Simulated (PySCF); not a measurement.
**H2Se (hydrogen selenide): BLYP/def2-TZVPPD**

Aim: the vertical ionisation energy of H2Se (hydrogen selenide) at BLYP/def2-TZVPPD, from 2 runs. Input form: a Python script.

The results are computed with PySCF 2.14.0.

1 further run of the same task is left out (set aside as unsound or not needed).

**The experiment to reproduce.**

From NIST CCCBDB, for the gas: dipole moment 0.63 D.

The runs below are set against these values where they give the same quantity.

## Step 1: The structure to begin with

The species is H2Se (3 atoms), meant as a singlet with charge 0. As SMILES, `[SeH2]`. Geometry: relaxed at PBE0-D4/def2-TZVP.

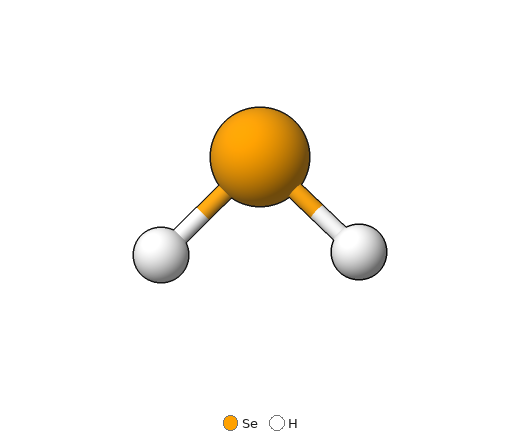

The structure, seen from a chosen angle (selenium orange, hydrogen white).

## Step 2: The energy at BLYP/def2-TZVPPD

File calc.py:

```python
from pyscf import gto, dft

system = gto.Mole()
system.atom = 'Se 0.560660 -0.274700 0.280190; H 0.045430 1.091880 0.143880; H -0.606090 -0.817190 -0.424060'
system.basis = 'def2-tzvppd'
system.verbose = 4
system.max_memory = 1860
system.charge = 0
system.build()

mf = dft.RKS(system)
mf.xc = 'blyp'
mf.conv_tol = 1e-10
mf.grids.level = 5
mf.kernel()
if not mf.converged:
    mf = mf.newton().run(mf.mo_coeff, mf.mo_occ)

energy = mf.e_tot
print('Final energy', energy)
```

Run with:

```console
$ OMP_NUM_THREADS=1 python calc.py
```

What it wrote:

```text
PySCF version 2.14.0

[INPUT] num. atoms = 3
[INPUT] num. electrons = 36
[INPUT] charge = 0
[INPUT] spin (= nelec alpha-beta = 2S) = 0
[INPUT] symmetry False subgroup None
[INPUT] Mole.unit = angstrom
[INPUT] Symbol           X                Y                Z      unit          X                Y                Z       unit  Magmom
[INPUT]  1 Se     0.560660000000  -0.274700000000   0.280190000000 AA    1.059493848999  -0.519107766418   0.529482362842 Bohr   0.0
[INPUT]  2 H      0.045430000000   1.091880000000   0.143880000000 AA    0.085850257839   2.063354160890   0.271893794802 Bohr   0.0
[INPUT]  3 H     -0.606090000000  -0.817190000000  -0.424060000000 AA   -1.145344106838  -1.544265291733  -0.801357260383 Bohr   0.0

nuclear repulsion = 24.7844452226509
number of shells = 33
number of NR pGTOs = 150
number of NR cGTOs = 91
basis = def2-tzvppd
ecp = {}

******** <class 'pyscf.dft.rks.RKS'> ********
method = RKS
initial guess = minao
damping factor = 0
level_shift factor = 0
DIIS = <class 'pyscf.scf.diis.CDIIS'>
diis_start_cycle = 1
diis_space = 8
diis_damp = 0
SCF conv_tol = 1e-10
SCF conv_tol_grad = None
SCF max_cycles = 50
direct_scf = True
direct_scf_tol = 1e-13
XC library pyscf.dft.libxc version 7.0.0
    S. Lehtola, C. Steigemann, M. J.T. Oliveira, and M. A.L. Marques.,  SoftwareX 7, 1–5 (2018)
XC functionals = blyp
    A. D. Becke.,  Phys. Rev. A 38, 3098 (1988)
    C. Lee, W. Yang, and R. G. Parr.,  Phys. Rev. B 37, 785 (1988)
    B. Miehlich, A. Savin, H. Stoll, and H. Preuss.,  Chem. Phys. Lett. 157, 200 (1989)
radial grids:
    Treutler-Ahlrichs [JCP 102, 346 (1995); DOI:10.1063/1.469408] (M4) radial grids

becke partition: Becke, JCP 88, 2547 (1988); DOI:10.1063/1.454033
pruning grids: <function nwchem_prune>
grids dens level: 5
symmetrized grids: False
atomic radii adjust function: <function treutler_atomic_radii_adjust>
small_rho_cutoff = 0
Set gradient conv threshold to 1e-05
Initial guess from minao.
tot grids = 91816
init E= -2401.85857709297
  HOMO = -0.250482053194461  LUMO = -0.0464032673335387  gap/eV = 5.55327
cycle= 1 E= -2402.77170430063  delta_E= -0.913  |g|= 0.388  |ddm|= 1.27
  HOMO = -0.194561126861156  LUMO = -0.0293666673237278  gap/eV = 4.49517
cycle= 2 E= -2402.77605376187  delta_E= -0.00435  |g|= 0.288  |ddm|= 0.363
  HOMO = -0.213942104842046  LUMO = -0.0323596241967871  gap/eV = 4.94111
cycle= 3 E= -2402.78347474998  delta_E= -0.00742  |g|= 0.0282  |ddm|= 0.162
  HOMO = -0.212996095573385  LUMO = -0.0329967373748088  gap/eV = 4.89803
cycle= 4 E= -2402.78375829419  delta_E= -0.000284  |g|= 0.00597  |ddm|= 0.0276
  HOMO = -0.214295463471951  LUMO = -0.0333474635630133  gap/eV = 4.92385
cycle= 5 E= -2402.78376641233  delta_E= -8.12e-06  |g|= 0.0022  |ddm|= 0.007
  HOMO = -0.213916133902055  LUMO = -0.0331906370505679  gap/eV = 4.91779
cycle= 6 E= -2402.78376757182  delta_E= -1.16e-06  |g|= 0.000136  |ddm|= 0.00218
  HOMO = -0.213916759204803  LUMO = -0.0331904368585573  gap/eV = 4.91781
cycle= 7 E= -2402.78376757695  delta_E= -5.13e-09  |g|= 7.97e-06  |ddm|= 0.000119
  HOMO = -0.213916769494172  LUMO = -0.0331912404632145  gap/eV = 4.91779
cycle= 8 E= -2402.783767577  delta_E= -5e-11  |g|= 8.34e-07  |ddm|= 1.27e-05
  HOMO = -0.213916661355551  LUMO = -0.0331910802777395  gap/eV = 4.91779
Extra cycle  E= -2402.78376757697  delta_E= 2.5e-11  |g|= 5.33e-07  |ddm|= 1.73e-06
converged SCF energy = -2402.78376757697
Final energy -2402.783767576971
```

It took 6 s on 1 thread of Arm Neoverse V1, shared host; peak memory 0.42 GiB.

## Step 3: The doublet cation, same level

File calc.py:

```python
from pyscf import gto, dft

mol = gto.M(
    atom='''
Se     0.560660    -0.274700     0.280190
H      0.045430     1.091880     0.143880
H     -0.606090    -0.817190    -0.424060
''',
    max_memory=1860,
    charge=1,
    basis='def2-tzvppd',
    verbose=3,
    spin=1,
)

calc0 = dft.UKS(mol)
calc0.xc = 'blyp'
calc0.conv_tol = 1e-10
calc0.grids.level = 5
calc0.kernel()
if not calc0.converged:
    calc0 = calc0.newton().run(calc0.mo_coeff, calc0.mo_occ)

energy = calc0.e_tot
print(f'total energy: {energy:.8f} hartree')
```

Run with:

```console
$ OMP_NUM_THREADS=1 python calc.py
```

What it wrote:

```text
converged SCF energy = -2402.42684797085  <S^2> = 0.75240783  2S+1 = 2.0024064
total energy: -2402.42684797 hartree
```

Run time: 11 s. Hardware: 1 thread of Arm Neoverse V1, shared host; peak memory 0.43 GiB.

## Step 4: Summary of results

Level: BLYP/def2-TZVPPD.

```
                                          quantity           value
                        singlet H2Se: total energy  -2402.78377 Eh
                       singlet H2Se: dipole moment          0.60 D
                         singlet H2Se: HOMO energy        -5.82 eV
                         singlet H2Se: LUMO energy        -0.90 eV
                       singlet H2Se: HOMO–LUMO gap         4.92 eV
                      doublet cation: total energy  -2402.42685 Eh
doublet cation: HOMO energy (highest over α and β)       -15.26 eV
 doublet cation: LUMO energy (lowest over α and β)       -13.68 eV
                              doublet cation: ⟨S²⟩           0.752
vertical ionisation energy (to the doublet cation)        9.712 eV
```

**Reading.** The vertical ionisation energy comes to 9.71 eV (937 kJ/mol). The negative HOMO energy of the first species, 5.82 eV, lies 3.89 eV below that difference. Mulliken charges (singlet H2Se) run from -0.11 on Se1 to +0.05 on H2; in a basis this large or diffuse they mean little. At BLYP/def2-TZVPPD: The measured dipole moment is 0.63 D (NIST CCCBDB); the computed value is 0.03 D (4 %) too low. Mulliken charges (doublet cation) run from +0.19 on H2 to +0.61 on Se1; in a basis this large or diffuse they mean little.
